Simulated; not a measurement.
# Al2O3 (R-3c): Ge_Al, q = 0

Wanted: the geometry of Ge_Al at charge 0 in Al2O3 (R-3c), and the states that it brings. We take a cell of 80 host atoms with 1 Al taken out and 1 Ge put in.

Calculated with an electronic-structure code; plane-wave PAW DFT, PBEsol; relaxation and single points of a defect supercell.

**1. Starting point**

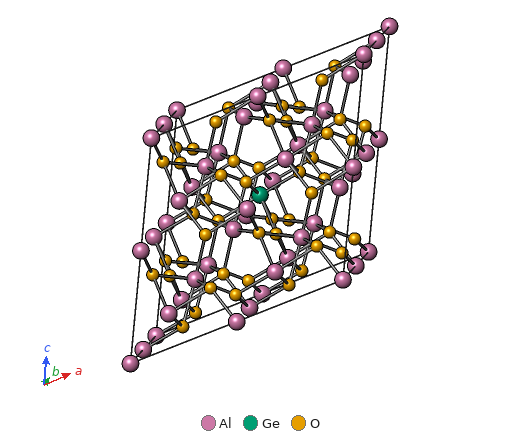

Start, viewed slightly off an axis; aluminium pink, germanium teal, oxygen orange. Bonds to atoms that aren't drawn are left out. Some periodic images of atoms are drawn too.

The cell holds 80 atoms: 31 Al, 1 Ge and 48 O. Its edges and angles: a = 10.278 Å, b = 10.278 Å, c = 10.278 Å, α = 55.3°, β = 55.3°, γ = 55.3°. It derives from Al2O3 (space group R-3c). Nearest the centre at fractional (0.426, 0.426, 0.426): Ge2 at 0.00 Å, O49 at 1.86 Å, O20 at 1.86 Å, O26 at 1.86 Å, O47 at 1.97 Å, O25 at 1.97 Å, O18 at 1.97 Å, Al1 at 2.66 Å.

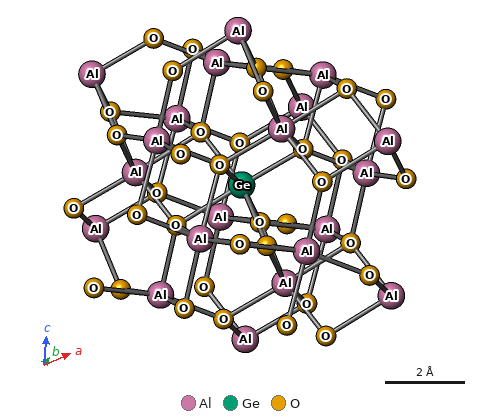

The atoms within 5 Å of the centre.

Coordinates:

```xyz
80
Lattice="4.7733 2.7559 8.6752 -4.7733 2.7559 8.6752 0.0000 -5.5117 8.6752" Properties=species:S:1:pos:R:3 pbc="T T T"
Al    0.0000    0.0000    8.4317
Ge    0.0000    0.0000   11.0876
Al    0.0000    0.0000    1.9253
Al    0.0000    0.0000    4.5811
O     0.9268   -1.3779    5.4220
O     1.6567    0.1137    7.5908
O    -1.6567   -0.1137    5.4220
O     0.7299    1.4916    5.4220
O    -0.7299   -1.4916    7.5908
O    -0.9268    1.3779    7.5908
Al    0.0000   -2.7559   12.7694
Al    0.0000   -2.7559   15.4252
Al    0.0000   -2.7559    6.2629
Al    0.0000   -2.7559    8.9188
O     0.9268   -4.1338    9.7597
O     1.6567   -2.6422   11.9285
O    -1.6567   -2.8696    9.7597
O     0.7299   -1.2642    9.7597
O    -0.7299   -4.2475   11.9285
O    -0.9268   -1.3779   11.9285
Al   -2.3867    1.3779   12.7694
Al   -2.3867    1.3779   15.4252
Al   -2.3867    1.3779    6.2629
Al   -2.3867    1.3779    8.9188
O    -1.4598    0.0000    9.7597
O    -0.7299    1.4916   11.9285
O    -4.0434    1.2642    9.7597
O    -1.6567    2.8696    9.7597
O    -3.1166   -0.1137   11.9285
O    -3.3135    2.7559   11.9285
Al   -2.3867   -1.3779   17.1070
Al   -2.3867   -1.3779   19.7628
Al   -2.3867   -1.3779   10.6005
Al   -2.3867   -1.3779   13.2564
O    -1.4598   -2.7559   14.0973
O    -0.7299   -1.2642   16.2661
O    -4.0434   -1.4916   14.0973
O    -1.6567    0.1137   14.0973
O    -3.1166   -2.8696   16.2661
O    -3.3135    0.0000   16.2661
Al    2.3867    1.3779   12.7694
Al    2.3867    1.3779   15.4252
Al    2.3867    1.3779    6.2629
Al    2.3867    1.3779    8.9188
O     3.3135    0.0000    9.7597
O     4.0434    1.4916   11.9285
O     0.7299    1.2642    9.7597
O     3.1166    2.8696    9.7597
O     1.6567   -0.1137   11.9285
O     1.4598    2.7559   11.9285
Al    2.3867   -1.3779   17.1070
Al    2.3867   -1.3779   19.7628
Al    2.3867   -1.3779   10.6005
Al    2.3867   -1.3779   13.2564
O     3.3135   -2.7559   14.0973
O     4.0434   -1.2642   16.2661
O     0.7299   -1.4916   14.0973
O     3.1166    0.1137   14.0973
O     1.6567   -2.8696   16.2661
O     1.4598    0.0000   16.2661
Al    0.0000    2.7559   17.1070
Al    0.0000    2.7559   19.7628
Al    0.0000    2.7559   10.6005
Al    0.0000    2.7559   13.2564
O     0.9268    1.3779   14.0973
O     1.6567    2.8696   16.2661
O    -1.6567    2.6422   14.0973
O     0.7299    4.2475   14.0973
O    -0.7299    1.2642   16.2661
O    -0.9268    4.1338   16.2661
Al    0.0000    0.0000   21.4446
Al    0.0000    0.0000   24.1004
Al    0.0000    0.0000   14.9382
Al    0.0000    0.0000   17.5940
O     0.9268   -1.3779   18.4349
O     1.6567    0.1137   20.6037
O    -1.6567   -0.1137   18.4349
O     0.7299    1.4916   18.4349
O    -0.7299   -1.4916   20.6037
O    -0.9268    1.3779   20.6037
```

Screening for the image-charge correction: ε∞ = (3.29, 3.29, 3.26), ε0 = (9.66, 9.66, 11.75), from a response run on this crystal (DFPT, PBEsol) at that run's own cell.

The cell's shortest repeat is 9.5 Å.

The run is spin-polarised, with the moment locked to 1 μB.

**2. Relaxation, PBEsol**

Random displacements of about 0.05 Å break the site symmetry at the start, so that the relaxation can reach a distorted minimum if there is one. Forces are taken at one point at (¼, ¼, ¼). The electron count is odd, so at least one spin is unpaired; this run locks the moment at 1 μB.

File q0_M1.relax/input.yaml:

```yaml
crystal:
  lattice:
    - [2.38665266, 1.37793456, 4.33762254]
    - [-2.38665266, 1.37793456, 4.33762254]
    - [0.0, -2.75586912, 4.33762254]
  atoms:
    - { symbol: Al, position: [0.6479532, 0.6479532, 0.6479532] }
    - { symbol: Al, position: [0.8520468, 0.8520468, 0.8520468] }
    - { symbol: Al, position: [0.1479532, 0.1479532, 0.1479532] }
    - { symbol: Al, position: [0.3520468, 0.3520468, 0.3520468] }
    - { symbol: O, position: [0.44416831, 0.05583169, 0.75] }
    - { symbol: O, position: [0.94416831, 0.25, 0.55583169] }
    - { symbol: O, position: [0.05583169, 0.75, 0.44416831] }
    - { symbol: O, position: [0.75, 0.44416831, 0.05583169] }
    - { symbol: O, position: [0.25, 0.55583169, 0.94416831] }
    - { symbol: O, position: [0.55583169, 0.94416831, 0.25] }
  supercell: [2, 2, 2]
  defects: [{ substitution: { at: 1, symbol: Ge } }]
basis:
  ecutwfc: 420
  xc_grid: 2
hamiltonian:
  xc: pbesol
  pseudopotentials: { kind: paw, paw: { folder: soft_1 }, xc_functional: pbe }
kpoints:
  mp_grid: { grid: [1, 1, 1], shift: [0.25, 0.25, 0.25] }
magnetization:
  spin_polarized: true
  initial_magnetization: 1
  spin_locking: { lock_magnetization: hard }
scf:
  occupations: { method: fixed }
  max_iter: 100
output:
  forces: true
  charged_corrections: { epsilon: [3.29, 3.29, 3.26], static_epsilon: [9.66, 9.66, 11.75] }
relax:
  f_tol: 0.02
  max_steps: 80
  random_displacement: { amplitude: 0.05, seed: 7694 }
checkpoint:
  write: "../q0_M1.relax.run"
  compress: false
  write_wavefunctions: true
  write_every: 100000
```

The run is started by

```
dft run input.yaml --threads 4 --pin off --max-ram 7536MiB --backend cpu --events-out ev --progress --plain --runs-dir out
```

Numbers of over 12 decimals in the logs are rounded to 6 here.

What it wrote:

```text
[... repeated set-up lines and file paths are left out, and long positions are rounded to six places ...]
Engine: dft, aarch64-unknown-linux-gnu
Pseudopotentials: kind: paw
Pseudopotential: Al, paw, valence charge 3, recommended cutoff 420 eV (normal), soft_1/Al.paw
Pseudopotential: Ge, paw, valence charge 14, recommended cutoff 420 eV (normal), soft_1/Ge.paw
Pseudopotential: O, paw, valence charge 6, recommended cutoff 420 eV (normal), soft_1/O.paw
Functional definition: PBEsol
  exchange = pbesol_x
  correlation = pbesol_c
Crystal: 80 atoms, lattice volume = 684.717 Å³
Basis set: ecut = 420 eV, 13355 PW (Γ), exchange–correlation on 144×144×144 points (8 copies of the dense FFT grid, shifted against one another)
Bands: 278, of which v1, the nominal top of the filled ones, is band 198 counted from 1 (197 counted from 0)
Symmetry: 1 space group operations
k-points: 1
Non-local potential: Al, projectors of the file, l = 0: 2, l = 1: 2, l = 2: 1
Non-local potential: Ge, projectors of the file, l = 0: 2, l = 1: 2, l = 2: 3, l = 3: 1
Non-local potential: O, projectors of the file, l = 0: 2, l = 1: 2, l = 2: 1
PAW form: soft (Blöchl's): semilocal exchange-correlation on the pseudo side does not see the compensation charge
PAW frozen core: Al, regenerated for the run's functional, and the local potential with it (the file was generated under x = pbe(κ = 0.804, μ = 0.219515), c = pbe(β = 0.066725))
PAW frozen core: Ge, regenerated for the run's functional, and the local potential with it (the file was generated under x = pbe(κ = 0.804, μ = 0.219515), c = pbe(β = 0.066725))
PAW frozen core: O, regenerated for the run's functional, and the local potential with it (the file was generated under x = pbe(κ = 0.804, μ = 0.219515), c = pbe(β = 0.066725))
PAW one-centre angular grid: Al, 110 points (default); XC on 64 Gauss nodes
PAW one-centre angular grid: Ge, 590 points (default); XC on 64 Gauss nodes
PAW one-centre angular grid: O, 110 points (default); XC on 64 Gauss nodes
Initial density: superposition of atomic densities (chi_scale 0.1, normalization cell, long waves kept (reshape's long-wave potential 0.34 eV rms))
Starting moments: Σ|m| = 1 μB on 80 of 80 sites
Initial wavefunctions: pseudopotential atomic-orbital guess
Functional: x = pbesol(κ = 0.804, μ = 0.123457), c = pbesol(β = 0.046)
SCF iter   1: F=—  HF=-47577.691850 eV  |F-HF|=—  |Δ(HF+E_count)|=         —  Δρ=5.92e-2 (↑5.88e-2 ↓5.92e-2)  dr2=9.11e1  dr2_m=1.89e-1  M=1.000 μB ∫|m|=1.071 μB  β_m=0.30  ethr=3.10e-3  ⟨swp⟩=5.0  Hψ=1770  notcnv=0  defer=156
preconditioner: auto → Resta (q_TF=auto, 2.489 Å⁻¹)  ε∞=3.3  [insulator: Δε(μ)=2.297 eV  Ē_g=18.278 eV  n_scr=174 (ndim 8)  ℏωp=27.8 eV  f_vac=0.000  ε∞_Penn≈3.3]
spin=Collinear: Resta preconditioning applied to the charge; magnetization (m = ρ↑ − ρ↓) channel mixes plain (no charge-response kernel on spin).
SCF iter   2: F=—  HF=-47558.121080 eV  |F-HF|=—  |Δ(HF+E_count)|=    1.96e1  Δρ=2.98e-2 (↑2.92e-2 ↓2.98e-2)  dr2=2.40e1  dr2_m=8.19e-2  M=1.000 μB ∫|m|=1.075 μB  β_m=0.44  ethr=3.10e-3  ⟨swp⟩=2.5  Hψ=977  notcnv=0  defer=156
SCF iter   3: F=—  HF=-47551.487248 eV  |F-HF|=—  |Δ(HF+E_count)|=    6.63e0  Δρ=1.23e-2 (↑1.19e-2 ↓1.23e-2)  dr2=2.12e0  dr2_m=4.05e-3  M=1.000 μB ∫|m|=1.088 μB  β_m=0.67  ethr=3.10e-3  ⟨swp⟩=3.0  Hψ=814  notcnv=0  defer=157
SCF iter   4: F=—  HF=-47551.034103 eV  |F-HF|=—  |Δ(HF+E_count)|=   4.53e-1  Δρ=1.82e-3 (↑1.82e-3 ↓1.67e-3)  dr2=4.64e-2  dr2_m=2.00e-4  M=1.000 μB ∫|m|=1.108 μB  β_m=0.66  ethr=5.38e-4  ⟨swp⟩=3.0  Hψ=978  notcnv=0  defer=157
SCF iter   5: F=—  HF=-47551.031798 eV  |F-HF|=—  |Δ(HF+E_count)|=   2.31e-3  Δρ=6.23e-4 (↑6.23e-4 ↓5.94e-4)  dr2=6.28e-3  dr2_m=5.00e-5  M=1.000 μB ∫|m|=1.106 μB  β_m=0.69  ethr=1.17e-5  ⟨swp⟩=3.0  Hψ=808  notcnv=0  defer=157
SCF iter   6: F=—  HF=-47551.033979 eV  |F-HF|=—  |Δ(HF+E_count)|=   2.18e-3  Δρ=1.97e-4 (↑1.97e-4 ↓1.78e-4)  dr2=6.04e-4  dr2_m=3.32e-6  M=1.000 μB ∫|m|=1.108 μB  β_m=0.79  ethr=1.59e-6  ⟨swp⟩=2.0  Hψ=955  notcnv=0  defer=157
SCF iter   7: F=—  HF=-47551.034291 eV  |F-HF|=—  |Δ(HF+E_count)|=   3.12e-4  Δρ=7.30e-5 (↑7.30e-5 ↓7.08e-5)  dr2=1.11e-4  dr2_m=2.19e-7  M=1.000 μB ∫|m|=1.107 μB  β_m=0.72  ethr=1.53e-7  ⟨swp⟩=2.0  Hψ=803  notcnv=0  defer=157
SCF iter   8: F=—  HF=-47551.034293 eV  |F-HF|=—  |Δ(HF+E_count)|=   2.13e-6  Δρ=2.16e-5 (↑2.16e-5 ↓2.02e-5)  dr2=1.23e-5  dr2_m=4.46e-8  M=1.000 μB ∫|m|=1.107 μB  β_m=0.80  ethr=2.81e-8  ⟨swp⟩=2.0  Hψ=800  notcnv=0  defer=157
SCF iter   9: F=-47551.034297 eV  HF=-47551.034297 eV  |F-HF|=4.21e-8  |Δ(HF+E_count)|=   4.58e-6  Δρ=6.09e-6 (↑6.09e-6 ↓5.77e-6)  dr2=1.15e-6  dr2_m=8.19e-9  M=1.000 μB ∫|m|=1.107 μB  ethr=2.53e-9  ⟨swp⟩=3.5  Hψ=1355  notcnv=0
SCF 1 converged in 9 iterations: F = -47551.034297 eV  dr2 = 1.15e-6
  greatest PAW one-centre occupation: 1.000 electrons in one spin orbital (limit 2), on the Ge atom at site 1 (counted from 0), in its partial waves of l = 2
relax step   1: F+E_penalty+E_count = -47551.03429745 eV  Δ(F+E_penalty+E_count) = +0.000e0 eV  max|allowed force component| = 2.682e0 eV/Å  Δτ_max = 0.0000 Å  (9 SCF iters, dr2 threshold 1.00e-5 eV, accepted)
[... the SCF cycles and remarks between the steps are left out from here to the last step ...]
relax step   2: F+E_penalty+E_count = -47552.58742691 eV  Δ(F+E_penalty+E_count) = -1.553e0 eV  max|allowed force component| = 1.819e0 eV/Å  Δτ_max = 0.0658 Å  (5 SCF iters, dr2 threshold 1.00e-4 eV, accepted)
relax step   3: F+E_penalty+E_count = -47553.58941502 eV  Δ(F+E_penalty+E_count) = -1.002e0 eV  max|allowed force component| = 6.558e-1 eV/Å  Δτ_max = 0.1598 Å  (6 SCF iters, dr2 threshold 1.00e-4 eV, accepted)
relax step   4: F+E_penalty+E_count = -47553.65643931 eV  Δ(F+E_penalty+E_count) = -6.702e-2 eV  max|allowed force component| = 3.255e-2 eV/Å  Δτ_max = 0.0356 Å  (5 SCF iters, dr2 threshold 5.59e-5 eV, accepted)
relax step   5: F+E_penalty+E_count = -47553.65644450 eV  Δ(F+E_penalty+E_count) = -5.183e-6 eV  max|allowed force component| = 3.214e-2 eV/Å  Δτ_max = 0.0000 Å  (4 SCF iters, accepted)
SCF iter   1: F=—  HF=-47553.657025 eV  |F-HF|=—  |Δ(HF+E_count)|=         —  Δρ=2.72e-4 (↑1.74e-4 ↓2.72e-4)  dr2=7.13e-4  dr2_m=2.90e-5  M=1.000 μB ∫|m|=1.149 μB  β_m=0.30  ethr=2.00e-6  ⟨swp⟩=4.5  Hψ=1090  notcnv=0  defer=157
SCF iter   2: F=—  HF=-47553.656874 eV  |F-HF|=—  |Δ(HF+E_count)|=   1.51e-4  Δρ=1.81e-4 (↑1.13e-4 ↓1.81e-4)  dr2=2.99e-4  dr2_m=1.49e-5  M=1.000 μB ∫|m|=1.148 μB  β_m=0.56  ethr=1.81e-7  ⟨swp⟩=2.0  Hψ=777  notcnv=0  defer=157
SCF iter   3: F=—  HF=-47553.656791 eV  |F-HF|=—  |Δ(HF+E_count)|=   8.30e-5  Δρ=2.77e-5 (↑2.77e-5 ↓2.34e-5)  dr2=1.58e-5  dr2_m=8.14e-7  M=1.000 μB ∫|m|=1.148 μB  β_m=0.59  ethr=7.58e-8  ⟨swp⟩=2.0  Hψ=801  notcnv=0  defer=157
SCF iter   4: F=—  HF=-47553.657261 eV  |F-HF|=—  |Δ(HF+E_count)|=   4.70e-4  Δρ=1.22e-5 (↑1.22e-5 ↓1.15e-5)  dr2=3.01e-6  dr2_m=6.02e-8  M=1.000 μB ∫|m|=1.148 μB  β_m=0.76  ethr=4.01e-9  ⟨swp⟩=2.0  Hψ=801  notcnv=0  defer=150
SCF iter   5: F=—  HF=-47553.657261 eV  |F-HF|=—  |Δ(HF+E_count)|=   2.18e-8  Δρ=3.14e-6 (↑3.14e-6 ↓3.04e-6)  dr2=2.44e-7  dr2_m=6.25e-10  M=1.000 μB ∫|m|=1.148 μB  β_m=0.74  ethr=7.62e-10  ⟨swp⟩=2.0  Hψ=744  notcnv=0  defer=150
iter 6 did not close the SCF: its close was put off for a magnetic moment that had not settled (scf_convergence_deferred on its scf_iter line)
SCF iter   6: F=-47553.657261 eV  HF=-47553.657261 eV  |F-HF|=1.53e-8  |Δ(HF+E_count)|=   5.21e-8  Δρ=1.37e-6 (↑1.37e-6 ↓1.29e-6)  dr2=3.40e-8  dr2_m=7.46e-10  M=1.000 μB ∫|m|=1.148 μB  β_m=0.73  ethr=2.53e-11  ⟨swp⟩=4.0  Hψ=1407  notcnv=0
SCF iter   7: F=-47553.657261 eV  HF=-47553.657261 eV  |F-HF|=4.15e-10  |Δ(HF+E_count)|=   2.53e-9  Δρ=3.65e-7 (↑3.65e-7 ↓2.85e-7)  dr2=2.64e-9  dr2_m=7.23e-11  M=1.000 μB ∫|m|=1.148 μB  ethr=8.61e-12  ⟨swp⟩=1.0  Hψ=1365  notcnv=0
SCF 6 converged in 7 iterations: F = -47553.657261 eV  dr2 = 2.64e-9
relax step   6: F+E_penalty+E_count = -47553.65726089 eV  Δ(F+E_penalty+E_count) = -8.164e-4 eV  max|allowed force component| = 6.308e-3 eV/Å  Δτ_max = 0.0052 Å  (7 SCF iters, accepted)
NSCF: frozen V_eff on 1 k-points
the band table was solved once a step of the walk had ended and its energy, with any forces and stress, was formed, with the checks that follow a solve (2835 applications of the Hamiltonian). They found nothing against the state; [...]
SCF converged after 7 iterations
Stability checked in part: among states of this total moment the steps that led to this state did not find it unstable. No probe was made; neither looks for a lower state of another moment (fixed_total_moment; see scf.lower_state_search)
Magnetization: 1.0000 μB (198.0000 up, 197.0000 down)
Absolute magnetization: 1.0681 μB (∫|ρ↑−ρ↓|, with the PAW one-centre terms)
Spin contamination: 0.0006 ħ² per cell (⟨S²⟩ above its minimum at these occupations)
Per-site moments (μB) at R_I (Å): [(-0.000373923, 0.770174), (0.205362, 0.809483), (0.000487238, 0.767308), [... 77 left out ...]
Free energy (F): -47553.657261 eV
Harris-Foulkes:  -47553.657261 eV  (|F-HF|=4.15e-10)
Internal energy: -47553.657261 eV  (E = F + TS)
E sigma→0 (E₀):  -47553.657261 eV
Fermi energy:    11.542496 (↑ 11.542496, ↓ 7.611587) eV
--- Per-component energies (eV) ---
  E_band       = 361.296254
  E_kinetic    = 9166.715039
  E_local      = -18164.399337  (includes V_loc(G=0)·N_el)
  E_nonlocal   = 3040.618502
  E_hartree    = 7142.186383
  E_xc         = -4714.876077
  E_vxc        = -5451.641033  (∫ρ·V_xc dr)
  E_paw        = -23695.396800  (= ΣΔE_a)
  E_vpaw       = -2514.407417  (= ΣTr[D̂ρ^β])
  E_aug_tail   = 0.038027  (compensation charges beyond the density's cutoff)
  E_ewald      = -20331.748067
  E_core_change = 3.205069  (= ΣΔE_core)
  E_smearing   = -0.000000  (= −TS)
  E_closure    = 0.000000  (closes the sum)
  Σ components = -47553.657261   (vs F -47553.657261, Δ=0.00e0)
--- Forces (eV/Å), atoms counted from 1 ---
  atom   1  Al    -0.00022843     0.00004955    -0.00531164
  atom   2  Ge     0.00035965     0.00101604    -0.00272583
  [... 15 atoms left out ...]
  atom  18  O     -0.00104413    -0.00343151     0.00285033
  [... 1 atom left out ...]
  atom  20  O      0.00206837    -0.00080502     0.00320204
  [... 4 atoms left out ...]
  atom  25  O     -0.00265500     0.00285380     0.00204674
  atom  26  O     -0.00140028    -0.00041436     0.00275830
  [... 20 atoms left out ...]
  atom  47  O      0.00320739     0.00008645     0.00299954
  [... 1 atom left out ...]
  atom  49  O     -0.00080246     0.00175659     0.00201356
  [... 3 atoms left out ...]
  atom  53  Al    -0.00155695     0.00032896    -0.00052059
  [... 9 atoms left out ...]
  atom  63  Al     0.00102476    -0.00189088     0.00037412
  [... 17 atoms left out ...]
  max |Σ_I F_I| component: 4.78e-5 eV/Å
--- Band table (eV) ---
  k-point 0 ↑: bands = ["-14.7677", "-14.7677", "-14.6922", "-14.6625", [... 270 left out ...] "20.6921", "20.7071", "20.7608", "20.7622"]
  k-point 0 ↓: bands = ["-14.6470", "-14.6469", "-14.5568", "-14.5364", [... 270 left out ...] "20.7089", "20.7222", "20.7732", "20.7784"]
--- Relaxed structure (6 steps of the walk, 6 accepted, 0 SCFs on fresh bases) ---
  F+E_penalty+E_count = -47553.65726089 eV   max|allowed force component| = 6.308e-3 eV/Å
  atoms:
    - { symbol: Al, position: [0.324174, 0.325010, 0.324386] }
    - { symbol: Ge, position: [0.429913, 0.430768, 0.430154] }
    [... 15 atoms left out ...]
    - { symbol: O, position: [0.376603, 0.212772, 0.529012] }
    [... 1 atom left out ...]
    - { symbol: O, position: [0.262490, 0.473445, 0.641659] }
    [... 4 atoms left out ...]
    - { symbol: O, position: [0.211939, 0.529639, 0.376824] }
    - { symbol: O, position: [0.472589, 0.642279, 0.262726] }
    [... 20 atoms left out ...]
    - { symbol: O, position: [0.528800, 0.377443, 0.212138] }
    [... 1 atom left out ...]
    - { symbol: O, position: [0.641449, 0.263334, 0.472823] }
    [... 3 atoms left out ...]
    - { symbol: Al, position: [0.575822, 0.070023, 0.574839] }
    [... 9 atoms left out ...]
    - { symbol: Al, position: [0.574621, 0.576661, 0.069393] }
    [... 17 atoms left out ...]
```

Wall time 1.9 min (4 threads of Arm Neoverse V1, shared host); peak memory 2.3 GiB; 7.5 min of CPU time.

Step by step:

| step | energy less that of the first step (eV) | largest force component (eV/Å) |
| --- | --- | --- |
| 1 | 0.0000 | 2.6815 |
| 2 | -1.5531 | 1.8192 |
| 3 | -2.5551 | 0.6558 |
| 4 | -2.6221 | 0.0326 |
| 5 | -2.6221 | 0.0321 |
| 6 | -2.6230 | 0.0063 |

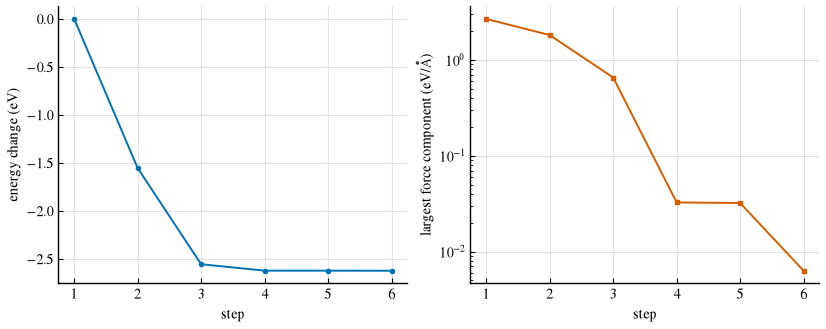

Energy and largest force along the relaxation.

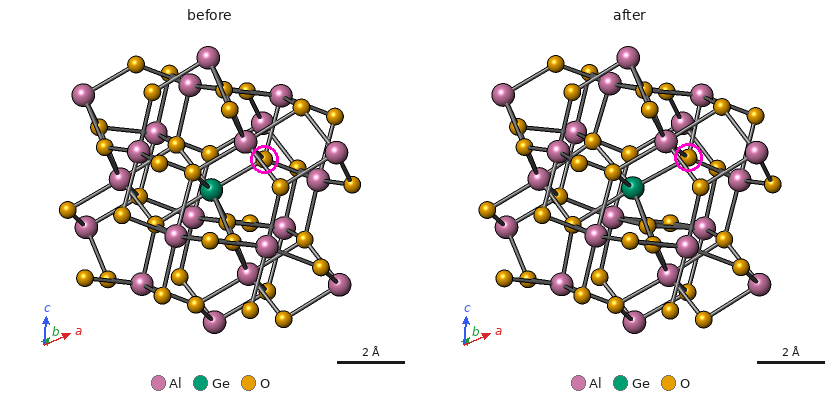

Before and after: the atoms that start within 5 Å of the centre. O49, which moves most, is ringed if it is among them.

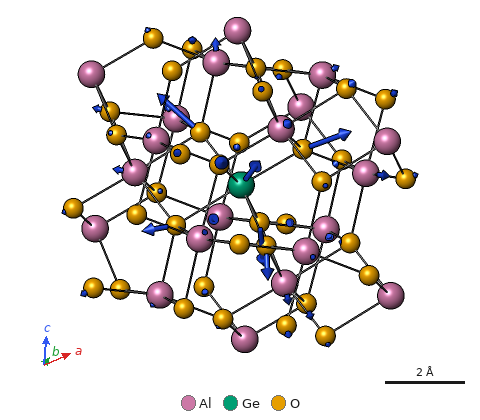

Displacements in the relaxation from the typed sites near the centre, exaggerated, the mean shift taken out; the longest in the cell stands for 0.15 Å.

The atoms that moved most (Å, from the sites as typed, ahead of the random displacement, the mean shift of all atoms taken out):

| atom | dx | dy | dz | length |
| --- | --- | --- | --- | --- |
| O49 | 0.152 | 0.000 | 0.022 | 0.154 |
| O20 | -0.076 | -0.132 | 0.022 | 0.154 |
| O26 | -0.076 | 0.132 | 0.022 | 0.154 |
| Ge2 | 0.000 | 0.000 | 0.110 | 0.110 |
| O47 | -0.003 | 0.063 | -0.058 | 0.086 |
| O18 | 0.056 | -0.028 | -0.058 | 0.086 |
| O25 | -0.053 | -0.034 | -0.058 | 0.085 |
| Al21 | -0.037 | 0.010 | 0.021 | 0.044 |

The largest force component ends at 0.0063 eV/Å, within the tolerance of 0.02 eV/Å. The energy fell by 2.62 eV, counted from the randomly displaced start.

Neighbours of Ge2 at the end:

```
atom  distance (Å)
 O20         1.962
 O26         1.962
 O49         1.963
 O25         2.128
 O18         2.128
 O47         2.128
 Al1         2.752
Al53         2.855
Al33         2.855
Al63         2.855
```

(Part 1 of 2 ends here.)

[Logs are printed without paths, hosts, clocks, repeated set-up lines and the standing remarks that a program may print on its own settings, such as how far it seeks lower states.]

[Hosts, paths, dates, database ids (printed as entryN), source tags and the programs' standing remarks are cut or masked in the printed files.]

[A defect's name tells the site on which it was built; relaxed atoms can leave that site.]

[For some hosts the program warned that the k-mesh of the response run may be too coarse for force constants and the static dielectric constant; such warnings are not shown here.]
